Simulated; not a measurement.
# triplet H2O at 6 levels

Aim: a comparison of 6 runs (UB3LYP/6-31G*, UHSE06/aug-cc-pVTZ, USVWN5/aug-cc-pVTZ, RPA@PBE/aug-cc-pVTZ, RPA@PBE0/aug-cc-pVTZ, UBCCD(T)/aug-cc-pVTZ) of triplet H2O. 

The results are computed with an electronic-structure code.

24 further runs of the same task are left out: 24 set aside as unsound or not needed.

**Experimental background.**

The water molecule has been measured as vapour, isolated in solid neon, and enclosed singly in $\mathrm{C_{60}}$, where the cage alters its properties.

Infrared absorption of solid $\mathrm{H_2O@C_{60}}$ at 5 K puts the bending fundamental $\nu_2$ at $1569.2\ \mathrm{cm^{-1}}$ for ortho and $1571.0\ \mathrm{cm^{-1}}$ for para water, and the symmetric stretch $\nu_1$ at $3573.2$ and $3573.7\ \mathrm{cm^{-1}}$ respectively [2]. The antisymmetric stretch $\nu_3$, an average of two rovibrational lines, is $3659.6\ \mathrm{cm^{-1}}$ [2]. Combination bands lie at $5205.2$ ($\nu_2+\nu_3$), $6716.6$ ($2\nu_2+\nu_3$, 10 K) and $7065.8\ \mathrm{cm^{-1}}$ ($\nu_1+\nu_3$) [2]. The overtones $2\nu_2$, $3105.5\ \mathrm{cm^{-1}}$ at 10 K, and $2\nu_1$, $7027.0\ \mathrm{cm^{-1}}$, are estimates from para lines less their rotational energy [2]. Relative to free water, the cage lowers the bend and its overtone by 1.6% and the other frequencies by about 2.4% [2]. In solid neon at 6.5 K, a water band in the bending region appears at $1595.9\ \mathrm{cm^{-1}}$ [3]. Anharmonicity places the fundamentals of free water below its harmonic wavenumbers, by roughly $180\ \mathrm{cm^{-1}}$ for the stretches and $50\ \mathrm{cm^{-1}}$ for the bend, and the cage shift is additional.

The caged molecule also absorbs at $110\ \mathrm{cm^{-1}}$ through quantised motion of its centre of mass [2]. Fitted ground-state rotational constants, which absorb translation–rotation coupling, are $A=24.15\pm0.17$, $B=15.3\pm0.8$ and $C=8.48\pm0.07\ \mathrm{cm^{-1}}$ [2]. The dipole moment is $0.50\pm0.05$ D from infrared intensities, against $0.51\pm0.05$ D from earlier dielectric measurements [2]. Both are about a quarter of the free-molecule value, a reduction ascribed to the opposing dipole induced in the cage [2].

For $\mathrm{H_2{}^{17}O}$ vapour at 0.1–0.3 Pa, Lamb-dip spectroscopy gives $216698971.73\pm0.02$ MHz for the $1_{11}\leftarrow0_{00}$ line of the $(200)\leftarrow(000)$ overtone, with hyperfine structure removed [4]. This is a single rovibrational line, not the band origin. The $^{17}\mathrm{O}$ quadrupole coupling constants in the excited (200) state are $\chi_{aa}=-8.86\pm0.09$ and $\chi_{bb}=-1.86\pm0.14$ MHz, with $3\sigma$ uncertainties [4].

Electron impact gives an appearance energy of $12.6\pm0.5$ eV for $\mathrm{H_2O^+}$, measured on residual water from a copper carboxylate sample [5]. Emission from excited $\mathrm{H_2O^+}$ in high bending levels begins at $15.8\pm0.3$ eV, compared with an earlier $15.0\pm0.5$ eV [1]; these are not lowest ionisation energies.

Dissociation to $\mathrm{OH}(A\,^2\Sigma^+)$ has an emission threshold of $9.4\pm0.3$ eV, just above the thermochemical minimum, while an earlier measurement gave $9.0\pm0.3$ eV [1]. The two agree within their uncertainties. Balmer-$\alpha$ emission from the hydrogen fragment starts at $17.74\pm0.3$ eV, and emission from $\mathrm{OH^+}(A\,^3\Pi)$ at about $23.0\pm0.3$ eV [1]. The latter exceeds its thermochemical minimum by more than 1 eV, so it is better read as an onset of detectable emission than as a reaction energy.

Sources

[1] "Diagnostics of collisions between electrons and water molecules in near-ultraviolet and visible wavelengths" (2019, arXiv:1909.08878)
[2] "Infrared spectroscopy of endohedral water in C$_{60}$" (2021, arXiv:2102.06389)
[3] "Separate silicate and carbonaceous solids formed from mixed atomic and molecular species diffusing in neon ice" (2020, arXiv:2002.10728)
[4] "Hyperfine-Resolved Near-Infrared Spectra of H217O" (2021, doi:10.1021/acs.jpca.1c05681)
[5] "Electron interaction with copper(II) carboxylate compounds" (2018, doi:10.3762/bjnano.9.38)

This is context; the session makes no direct comparison.

## (1) The system as given

H2O: 3 atoms, total charge 0, spin state triplet. SMILES of the parent species: `O`. The shape is that of a PBE0-D4/def2-TZVP optimisation. That shape belongs to the parent species and isn't relaxed for this state.

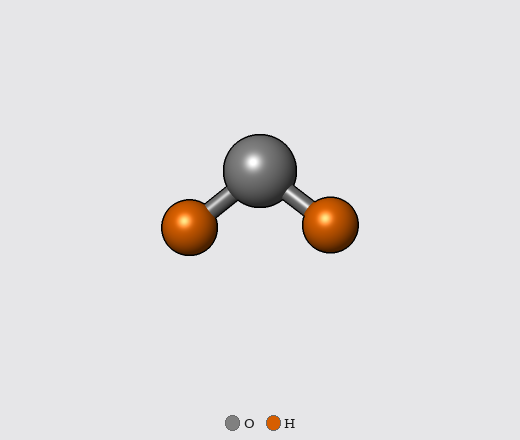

Viewed from a chosen angle; oxygen grey, hydrogen orange.

## (2) A single-point energy at UB3LYP/6-31G(d) (spherical functions) (run 1)

The input, run.yaml:

```yaml
crystal:
  periodic: [false, false, false]
  atoms:
    - {symbol: O, position_ang: [-0.302700, 0.200200, -0.140600]}
    - {symbol: H, position_ang: [0.466500, 0.548400, 0.315300]}
    - {symbol: H, position_ang: [-0.163800, -0.748600, -0.174700]}
basis:
  gaussian:
    orbitals: 6-31G_st_-spherical.json
magnetization:
  spin_polarized: true
  initial_magnetization: 2
hamiltonian:
  xc: {name: B3LYP}
accuracy: high
output: {orbitals: {seedname: orbitals}}
```

The basis set 6-31G* is read from a file made from the Basis Set Exchange's data (not shown).

Command:

```bash
dft run run.yaml --threads 1 --pin off --max-ram 3480MiB --events-out events.jsonl --progress --plain --runs-dir runs
```

The log of the run:

```text
Warning: RAYON_NUM_THREADS=1 ignored (pool sized by the plan → 1); use --threads N
Functional definition: B3LYP
  name "B3LYP"
  parameter a0 = 0.2
  parameter ax = 0.72
  parameter ac = 0.81
  exchange = (1 - a0 - ax)*slater_x + ax*b88_x + a0*exact_x
  correlation = (1 - ac)*vwn_rpa_c + ac*lyp_c
303 factors; integrals over basis functions are off by at most 3.8e-9 eV
mean field evaluation 1: about -2070.9757 eV, gradient 1.0e1 eV
mean field evaluation 2: about -2070.9789 eV, gradient 1.1e1 eV
mean field evaluation 4: about -2071.3776 eV, gradient 6.6e-2 eV
mean field evaluation 8: about -2071.3768 eV, gradient 7.2e-4 eV
mean field evaluation 16: about -2071.3768 eV, gradient 6.1e-8 eV
mean field -2071.37681172 eV, -76.1216938009 hartree, gradient 6.1e-8 eV, S^2 2.001575; 0 other end points of the search recorded, 0 dependent functions left out
reference -2071.37683211 eV, -76.1216945502 hartree; 6, 4 occupied and 12, 14 virtual orbitals, 303 factors
Total energy: -2071.37683211 eV, -76.1216945502 hartree
```

Run time: 0.55 s. Hardware: 1 thread of Arm Neoverse V2, shared host.

## (3) The energy at UHSE06/aug-cc-pVTZ (run 2)

run.yaml, as its differences from that of step 2:

```diff
@@ -8,3 +8,4 @@
   gaussian:
-    orbitals: 6-31G_st_-spherical.json
+    orbitals: aug-cc-pVTZ
+total_charge: 0
 magnetization:
@@ -13,3 +14,3 @@
 hamiltonian:
-  xc: {name: B3LYP}
+  xc: {name: HSE06}
 accuracy: high
```

Command:

```bash
dft run run.yaml --threads 1 --pin off --max-ram 3480MiB --events-out events.jsonl --progress --plain --runs-dir runs
```

The log of the run:

```text
Warning: RAYON_NUM_THREADS=1 ignored (pool sized by the plan → 1); use --threads N
Functional definition: HSE06
  name "HSE06"
  parameter a = 0.25
  parameter omega = 0.11/bohr
  exchange = pbe_x - a*pbe_x_sr(omega) + a*exact_x_sr(omega)
  correlation = pbe_c
1351 factors; integrals over basis functions are off by at most 2.9e-9 eV
81 factors; integrals over basis functions are off by at most 1.7e-9 eV
mean field evaluation 1: about -2070.7633 eV, gradient 1.3e1 eV
mean field evaluation 2: about -2070.7677 eV, gradient 1.3e1 eV
mean field evaluation 4: about -2071.3085 eV, gradient 2.2e-1 eV
mean field evaluation 8: about -2071.3075 eV, gradient 7.6e-3 eV
mean field evaluation 16: about -2071.3075 eV, gradient 1.3e-7 eV
mean field -2071.30754154 eV, -76.1191481690 hartree, gradient 1.8e-8 eV, S^2 2.002246; 0 other end points of the search recorded, 0 dependent functions left out
reference -2071.30754480 eV, -76.1191482886 hartree; 6, 4 occupied and 86, 88 virtual orbitals, 1351 factors
Total energy: -2071.30754480 eV, -76.1191482886 hartree
```

Wall time 2.9 s (1 thread of Arm Neoverse V2, shared host); peak memory 0.2 GiB.

Runs 3 to 5 aren't shown in full; the table further down has their settings and results.

## (4) The energy at UBCCD(T)/aug-cc-pVTZ (run 6)

run.yaml, as its differences from that of step 3:

```diff
@@ -9,3 +9,4 @@
     orbitals: aug-cc-pVTZ
-total_charge: 0
+scf:
+  omitted_lower_state_checks: [cluster_reference, increment]
 magnetization:
@@ -13,5 +14,5 @@
   initial_magnetization: 2
-hamiltonian:
-  xc: {name: HSE06}
 accuracy: high
-output: {orbitals: {seedname: orbitals}}
+correlation:
+  method: bccd_t
+  frozen_orbitals: {H: 0, O: 1}
```

Command:

```bash
dft run run.yaml --threads 1 --pin off --max-ram 3480MiB --events-out events.jsonl --progress --plain --runs-dir runs
```

The log of the run:

```text
Warning: RAYON_NUM_THREADS=1 ignored (pool sized by the plan → 1); use --threads N
[... 12 lines left out ...]
1 core orbitals not correlated: weight in the atoms' cores, before any rotation towards them, 1.000 or more for the frozen orbitals, at most 0.000 for the correlated occupied ones
[... 24 lines left out ...]
Total energy: -2070.13477698 eV, -76.0760498663 hartree
Checks for a lower state left out: cluster_reference, increment
```

Wall time 11 s (1 thread of Arm Neoverse V2, shared host); peak memory 1.1 GiB.

## (5) All runs side by side

```
run                                level  frozen core orbitals  energy (Eh)   ⟨S²⟩  wall time
  1  UB3LYP/6-31G* (spherical functions)                     –   -76.121695  2.002     0.55 s
  2                   UHSE06/aug-cc-pVTZ                     –   -76.119148  2.002      2.9 s
  3                   USVWN5/aug-cc-pVTZ                     –   -75.633458  2.001      1.5 s
  4                  RPA@PBE/aug-cc-pVTZ                     1   -76.206989  2.002      3.6 s
  5                 RPA@PBE0/aug-cc-pVTZ                     1   -76.179782  2.002      3.9 s
  6                 UBCCD(T)/aug-cc-pVTZ                     1   -76.076050  2.006       11 s
```

## (6) Results

| quantity | value |
| --- | --- |
| run 6: total energy | -76.07605 Eh |
| run 6: correlation energy (1 core orbital frozen) | -234.5 mEh |
| run 6: (T) correction | -6.47 mEh |
| run 6: ⟨S²⟩ of the reference determinant | 2.006 |

In words: Totals of different functionals can't be ranked against each other. All runs together took 24 s, the longest 11 s.
